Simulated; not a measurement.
# Bands by layer and vacuum level of monolayer T-TiBr2, part 3 of 4

Aim: the bands that angle-resolved photoemission would see on monolayer T-TiBr2, and the vacuum level.

DFT, PBEsol, plane-wave PAW, default files, scalar-relativistic (the session's first sound run).

So far, work function, upper face (eV): step 3 (relaxing the atoms) 3.66; step 4 (bands by layer) 3.59.

## Step 5: With spin–orbit coupling

This step: DFT, PBEsol, plane-wave PAW, default files, with spin-orbit coupling.

Spin–orbit coupling splits and shifts levels of heavy atoms, so the bands are solved again with spinors.

File input.yaml:

```yaml
crystal:
  lattice:
    - [3.6289999998, 0.0, 0.0]
    - [-1.8144999999, 3.1428061902, 0.0]
    - [0.0, 0.0, 18.246]
  atoms:
    - { symbol: Br, position: [0.3333333333, 0.6666666667, 0.586090747] }
    - { symbol: Ti, position: [0.0, 0.0, 0.5], spin: 0.6, spin_axis: [0, 0, -1] }
    - { symbol: Br, position: [0.6666666667, 0.3333333333, 0.413909253] }
magnetization:
  noncollinear: true
  spin_orbit: true
kpoints:
  mp_grid: { grid: [12, 12, 1] }
  band_path:
    path:
      - [0.3333333333333, 0.3333333333333, 0.0]
      - [0.0, 0.0, 0.0]
      - [0.5, 0.0, 0.0]
      - [0.3333333333333, 0.3333333333333, 0.0]
    npoints: 20
scf:
  occupations: { method: fermi_dirac, width: 0.02 }
  n_extra_bands: 16
hamiltonian:
  xc: pbesol
  pseudopotentials: { kind: paw_fr }
output:
  forces: true
  write_potential: true
  volumetric_format: []
  fatbands: true
```

Launch:

```console
$ dft run input.yaml --threads 2 --pin off --max-ram 4096MiB --backend cpu --events-out ev --progress --plain --runs-dir out
```

Numbers of over 12 decimals in the logs are rounded to 6 here.

The log of the run:

```text
[...]
Crystal: 3 atoms, lattice volume = 208.100 Å³
Basis set: ecut = 420 eV, 4021 PW (Γ), exchange–correlation on 50×50×250 points (8 copies of the dense FFT grid, shifted against one another)
Bands: 42, of which v1, the nominal top of the filled ones, is band 26 counted from 1 (25 counted from 0)
Symmetry: 6 space group operations + 6 with time reversal
[...]
k-points: 19 of 144 (time reversal used)
Projection manifold: j_resolved (fully-relativistic pseudo-atomic orbitals)
[...]
Starting moments: Σ|m| = 0.6 μB on 1 of 3 sites
[...]
SCF iter   1: F=—  HF=-7951.020598 eV  |F-HF|=—  |Δ(HF+E_count)|=         —  Δρ=1.41e-2  dr2=1.15e0  dr2_m=2.43e-2  ethr=3.10e-3  |M|=5.61e-1 ∫|m|=5.80e-1 μB  |m|>n=1.7e-1 m-floor=1.7e-1 τ_xc=1.9e-16 mc-row=1.7e-1  β_m=0.30  ⟨swp⟩=11.6  Hψ=5121  notcnv=0  defer=56
[...]
SCF iter  14: F=—  HF=-7950.799397 eV  |F-HF|=—  |Δ(HF+E_count)|=   1.61e-3  Δρ=6.20e-4  dr2=3.20e-4  dr2_m=1.84e-4  ethr=5.20e-8  |M|=1.20e0 ∫|m|=1.23e0 μB  |m|>n=2.2e-1 m-floor=2.2e-1 τ_xc=1.7e-3 mc-row=2.2e-1 uncertified=6022  β_m=0.30  ⟨swp⟩=2.4  Hψ=1246  notcnv=0  defer=148
[...]
spin-set hold released at iteration 14 (site moments contracting): the magnetisation degrees of freedom join the quasi-Newton model from the next iteration; the mixer history was flushed
SCF iter  15: F=—  HF=-7950.800791 eV  |F-HF|=—  |Δ(HF+E_count)|=   1.39e-3  Δρ=5.82e-4  dr2=6.40e-5  dr2_m=1.62e-4  ethr=5.20e-8  |M|=1.21e0 ∫|m|=1.24e0 μB  |m|>n=2.1e-1 m-floor=2.1e-1 τ_xc=1.7e-3 mc-row=2.1e-1 uncertified=6334  β_m=0.63  ⟨swp⟩=3.2  Hψ=1506  notcnv=0  defer=148
[...]
SCF iter  32: F=-7950.803050 eV  HF=-7950.803050 eV  |F-HF|=1.71e-10  |Δ(HF+E_count)|=   7.22e-8  Δρ=1.46e-6  dr2=8.51e-10  dr2_m=1.11e-9  ethr=7.86e-12  |M|=1.40e0 ∫|m|=1.44e0 μB  |m|>n=0.0e0 m-floor=0.0e0 τ_xc=5.8e-3 mc-row=0.0e0 uncertified=1432  ⟨swp⟩=11.5  Hψ=5467  notcnv=0
at 1 of the mixer's solves, the last at iteration 22, it left a direction of its history that read negative out of its fit and stepped the other way along it
SCF 1 converged in 32 iterations: F = -7950.803050 eV  dr2 = 8.51e-10
[...]
SCF converged after 32 iterations
Magnetization: |M| = 1.4047 μB,  M = (-0.0000, +0.0000, -1.4047) μB
Absolute magnetization: 1.4446 μB (∫|m|, with the PAW one-centre terms)
  site 0: m = (-0.0000, -0.0000, -0.0099) μB, |m| = 0.0099 μB  (R = 1.08 Å)
  site 1: m = (-0.0000, +0.0000, -1.0467) μB, |m| = 1.0467 μB  (R = 1.08 Å)
  site 2: m = (-0.0000, -0.0000, -0.0099) μB, |m| = 0.0099 μB  (R = 1.08 Å)
Free energy (F): -7950.803050 eV
[...]
Internal energy: -7950.799182 eV  (E = F + TS)
E sigma→0 (E₀):  -7950.801116 eV
Entropy (-TS):   -0.003869 eV (-1.290 meV/atom)
Fermi energy:    0.565541 eV
[...]
--- Forces (eV/Å), atoms counted from 1 ---
  atom   1  Br     0.00000000     0.00000000     0.13846742
  atom   2  Ti    -0.00000000     0.00000000     0.00000000
  atom   3  Br    -0.00000000     0.00000000    -0.13846742
  max |Σ_I F_I| component: 5.06e-19 eV/Å
--- Band table (eV; the first three rows and the last of 19) ---
  k-point 0: bands = [... 22 lower, -2.6558, -2.6245, -0.0637, -0.0628, 0.0535, 1.0566, 1.0809, 1.0844, ... 12 higher]
  k-point 1: bands = [... 22 lower, -2.8672, -2.8153, -0.0908, 0.0390, 0.1510, 1.0057, 1.1669, 1.1865, ... 12 higher]
  k-point 2: bands = [... 22 lower, -3.1624, -3.0906, -0.2359, 0.2692, 0.3737, 0.8241, 1.3829, 1.4300, ... 12 higher]
  k-point 18: bands = [... 22 lower, -4.4355, -4.3953, 0.5203, 0.5418, 0.5918, 1.6371, 1.6454, 1.6937, ... 12 higher]
```

The job ended after 2.5 min (2 threads of Intel Xeon 6975P-C (Granite Rapids), shared host; peak memory 1.1 GiB; 4.9 min of CPU time).

Numbers from this step:

- free energy: -7950.8031 eV
- energy at zero smearing: -7950.8011 eV
- smearing term TS: 0.003869 eV
- Fermi energy: 0.5655 eV
- magnetization: 1.405 μB
- absolute magnetization: 1.445 μB
- symmetry operations: 6

The electronic bands at the labelled points (eV, zero at the Fermi level; # counts the bands kept):

```csv
point,#3,#4,#5,#6,#7,#8,#9,#10
K,-5.00,-4.96,-0.04,-0.02,0.03,1.07,1.08,1.13
Γ,-3.22,-3.19,-0.63,-0.63,-0.51,0.49,0.52,0.52
M,-4.40,-4.34,-1.38,-0.43,0.32,0.53,1.49,1.51
K,-5.00,-4.96,-0.04,-0.02,0.03,1.07,1.08,1.13
```

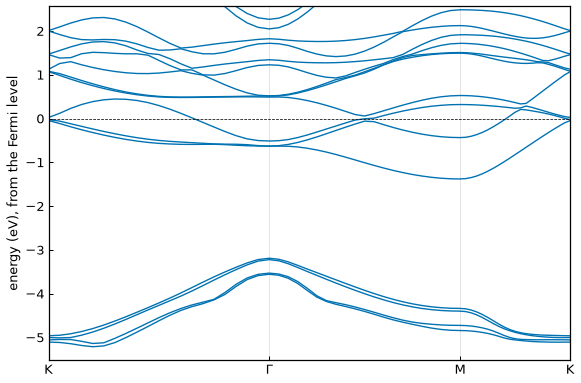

Electronic bands along the path.

The two runs compared:

```csv
quantity,this run,base run,difference
"work function, upper face (eV)",3.5859,3.5864,-5.0e-4
"work function, lower face (eV)",3.5859,3.5864,-5.0e-4
```

Of the bands kept, 2 cross the Fermi level on this path (spinor bands, one electron each).

## Step 6: Core holes

This step: DFT, PBEsol, plane-wave PAW, default files, scalar-relativistic.

System of this step: TiBr2. The cell holds 12 atoms: 8 Br and 4 Ti. Cell: a = 7.258 Å, b = 7.258 Å, c = 18.246 Å, α = 90.0°, β = 90.0°, γ = 120.0°. It derives from TiBr2. How the cell was made: sheets cut from a layered crystal; 1 sheet. Regions: L1, 4 atoms (4 Br); L2, 4 atoms (4 Ti); L3, 4 atoms (4 Br). Vacuum lies along c.

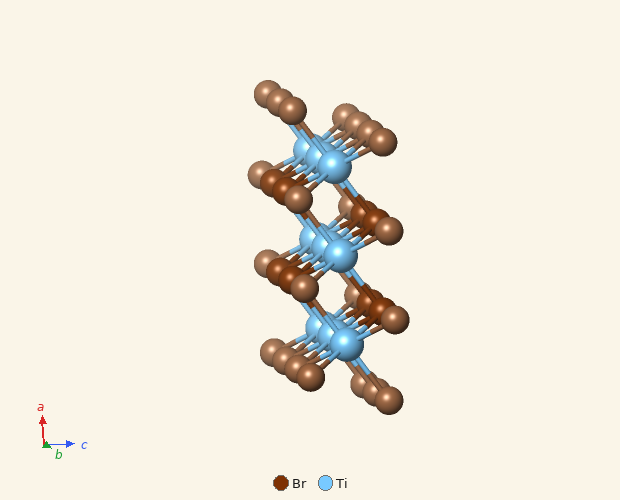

The cell of this step (bromine brown, titanium blue). Some periodic images of atoms are drawn too.

Core levels are what XPS measures. Each chosen atom gets a core hole in a self-consistent pass of its own, in a cell repeated 2×2×1 to part the hole from its images.

File input.yaml:

```yaml
crystal:
  lattice:
    - [7.2579999996, 0.0, 0.0]
    - [-3.6289999998, 6.2856123803, 0.0]
    - [0.0, 0.0, 18.246]
  atoms:
    - { symbol: Br, position: [0.1666666667, 0.3333333333, 0.586090747] }
    - { symbol: Br, position: [0.1666666667, 0.8333333333, 0.586090747] }
    - { symbol: Br, position: [0.6666666667, 0.3333333333, 0.586090747] }
    - { symbol: Br, position: [0.6666666667, 0.8333333333, 0.586090747] }
    - { symbol: Ti, position: [0.0, 0.0, 0.5], spin: -0.6 }
    - { symbol: Ti, position: [0.0, 0.5, 0.5], spin: -0.6 }
    - { symbol: Ti, position: [0.5, 0.0, 0.5], spin: -0.6 }
    - { symbol: Ti, position: [0.5, 0.5, 0.5], spin: -0.6 }
    - { symbol: Br, position: [0.3333333333, 0.1666666667, 0.413909253] }
    - { symbol: Br, position: [0.3333333333, 0.6666666667, 0.413909253] }
    - { symbol: Br, position: [0.8333333333, 0.1666666667, 0.413909253] }
    - { symbol: Br, position: [0.8333333333, 0.6666666667, 0.413909253] }
magnetization:
  spin_polarized: true
kpoints:
  mp_grid: { grid: [3, 3, 1] }
scf:
  occupations: { method: fermi_dirac, width: 0.02 }
  n_extra_bands: 8
hamiltonian:
  xc: pbesol
  pseudopotentials: { kind: paw }
output:
  forces: true
  write_potential: true
  volumetric_format: []
  core_levels: { shells: { Br: "3d", Ti: "2p" }, counted_from: fermi_level }
```

The log of the run:

```text
Warning: the band count 60 (scf.n_extra_bands) hosts the net moment |M| = 2.4000 μB (N_el = 104) but caps the reachable moment at 2·n_bands − N_el = 16.0000 μB, below the 66 bands that the automatic rule leaves for it — a moment growing past the seed, or the majority channel's smearing tail, pins there with fewer empty majority states than that count leaves; raise or omit scf.n_extra_bands unless the cap is intended
scf.n_extra_bands = 8 over 52 filled bands (N_el = 104.0): the run solves 60 bands
Engine: dft, x86_64-unknown-linux-gnu
Pseudopotentials: kind: paw
Pseudopotential: Br, paw, valence charge 7, recommended cutoff 420 eV (normal), Br.paw
Pseudopotential: Ti, paw, valence charge 12, recommended cutoff 420 eV (normal), Ti.paw
Functional definition: PBEsol
  exchange = pbesol_x
  correlation = pbesol_c
Crystal: 12 atoms, lattice volume = 832.400 Å³
Basis set: ecut = 420 eV, 16189 PW (Γ), exchange–correlation on 100×100×250 points (8 copies of the dense FFT grid, shifted against one another)
Bands: 60, of which v1, the nominal top of the filled ones, is band 52 counted from 1 (51 counted from 0)
Symmetry: 48 space group operations
Space group: P-3m1 (ITA 164), of the structure as read, at distance tolerance 9.4e-5 Å
Magnetic group: BNS 164.85 (UNI 1315), of the structure as read, at distance tolerance 9.4e-5 Å
k-points: 3 of 9
Non-local potential: Br, projectors of the file, l = 0: 2, l = 1: 2, l = 2: 2
Non-local potential: Ti, projectors of the file, l = 0: 3, l = 1: 2, l = 2: 3, l = 3: 1
PAW form: soft (Blöchl's): semilocal exchange-correlation on the pseudo side does not see the compensation charge
PAW frozen core: Br, regenerated for the run's functional, and the local potential with it (the file was generated under x = pbe(κ = 0.804, μ = 0.219515), c = pbe(β = 0.066725))
PAW frozen core: Ti, regenerated for the run's functional, and the local potential with it (the file was generated under x = pbe(κ = 0.804, μ = 0.219515), c = pbe(β = 0.066725))
PAW one-centre angular grid: Br, 110 points (default); XC on 64 Gauss nodes
PAW one-centre angular grid: Ti, 590 points (default); XC on 64 Gauss nodes
Initial density: superposition of atomic densities (neutral atoms: chi_scale 0, normalization atom)
Starting moments: Σ|m| = 2.4 μB on 4 of 12 sites
Initial wavefunctions: pseudopotential atomic-orbital guess
Functional: x = pbesol(κ = 0.804, μ = 0.123457), c = pbesol(β = 0.046)
SCF iter   1: F=—  HF=-31801.005371 eV  |F-HF|=—  |Δ(HF+E_count)|=         —  Δρ=8.29e-3 (↑8.14e-3 ↓8.29e-3)  dr2=4.56e0  dr2_m=1.37e-1  M=-1.969 μB ∫|m|=2.054 μB  β_m=0.30  ethr=3.10e-3  ⟨swp⟩=8.0  Hψ=1637  notcnv=0
[...]
atom  12  Br     0.00000000    -0.04323137    -0.11179244
  max |Σ_I F_I| component: 2.78e-17 eV/Å
--- Band table (eV; the first three rows and the last of 6) ---
  k-point 0 ↑: bands = [... 48 lower, -0.1774, -0.1774, -0.1593, 0.7732, 0.7774, 0.7774, 1.8785, 1.8785, ... 4 higher]
  k-point 1 ↑: bands = [... 48 lower, -0.0187, 0.3373, 0.3402, 0.6031, 1.0764, 1.0853, 1.6733, 1.6917, ... 4 higher]
  k-point 2 ↑: bands = [... 48 lower, 0.4021, 0.4021, 0.4778, 0.9935, 0.9935, 1.0098, 1.5571, 1.6465, ... 4 higher]
  k-point 2 ↓: bands = [... 48 lower, -0.0494, -0.0494, -0.0092, 0.1434, 0.2579, 0.2579, 0.5944, 0.6581, ... 4 higher]
--- Core levels from the Fermi level (as output.core_levels.counted_from types it; a hole's nearest image at 7.3 Å) ---
  atom         alike  shell      binding/eV   shift/eV difference/eV images/eV   SCF
  Br 0             1     3d          69.903     +0.000        69.903         –    44
  Br 1             1     3d          69.903     +0.000        69.903         –    43
  Br 2             1     3d          70.176     +0.273        70.176         –    42
  Br 3             1     3d          69.903     +0.000        69.903         –    43
  Ti 4             1     2p         452.859     +0.000       452.859         –    17
  Ti 5             1     2p         453.113     +0.254       453.113         –    33
  Ti 6             1     2p         453.113     +0.254       453.113         –    32
  Ti 7             1     2p         453.113     +0.254       453.113         –    28
  Br 8             1     3d               –          –             –         –     –
  Br 9             1     3d               –          –             –         –     –
  Br 10            1     3d               –          –             –         –     –
  Br 11            1     3d               –          –             –         –     –
  the dataset of Br with a 3d hole: scattering error 0.012 eV (0.002 eV in the local channel); free atom: scalar-relativistic, large and small components
  the two lines of Br's 3d: 3d3/2 +0.616 eV and 3d5/2 -0.411 eV off its levels, 2 : 3 in strength
  the dataset of Ti with a 2p hole: scattering error 0.003 eV; free atom: scalar-relativistic, large and small components
  the two lines of Ti's 2p: 2p1/2 +3.743 eV and 2p3/2 -1.871 eV off its levels, 1 : 2 in strength
  Br 0 3d: seeded_moment_not_kept, stability_check_not_made
  Br 1 3d: seeded_moment_not_kept, stability_check_not_made
  Br 2 3d: seeded_moment_not_kept, stability_check_not_made
  Br 3 3d: seeded_moment_not_kept, stability_check_not_made
  Ti 4 2p: seeded_moment_not_kept
  Ti 5 2p: seeded_moment_not_kept
  Ti 6 2p: seeded_moment_not_kept
  Ti 7 2p: seeded_moment_not_kept
  Br 8 3d: not solved: the run was stopped or passed its maximum of memory
  Br 9 3d: not solved: the run was stopped or passed its maximum of memory
  Br 10 3d: not solved: the run was stopped or passed its maximum of memory
  Br 11 3d: not solved: the run was stopped or passed its maximum of memory
Error: SIGTERM received: cancelled by the caller after 34 completed SCF iterations, in an analysis behind the self-consistent cycle: that cycle's result was reported, and what else the deck asks for behind it is given out only as far as it was finished by then, or is formed of that: a new run makes the rest, from the state that this one saved, where it saved one
[key lines of the parts left out:]
SCF converged after 2 iterations
Magnetization: -2.9899 μB (50.5051 up, 53.4949 down)
Free energy (F): -31800.296991 eV
Fermi energy:    0.401902 eV
```

The job ended after 24 min (2 threads; peak memory 1.9 GiB).

The run was cut off at the time limit after its SCF loop had closed; no result of it is taken.

The program's message: “Error: SIGTERM received: cancelled by the caller after 34 completed SCF iterations, in an analysis behind the self-consistent cycle: that cycle's result was reported, and what else the deck asks for b …”

[end of part 3 of 4]

[Logs are printed without paths, hosts, clocks, repeated set-up lines and the standing remarks that a program may print on its own settings, such as how far it seeks lower states.]

[Hosts, paths, dates, database ids (printed as entryN), source tags and the programs' standing remarks are cut or masked in the printed files.]

[Maps of the electrostatic potential energy from the program leave out the sawtooth potential of an applied field or a dipole correction, so their vacuum need not be flat; work functions include it.]
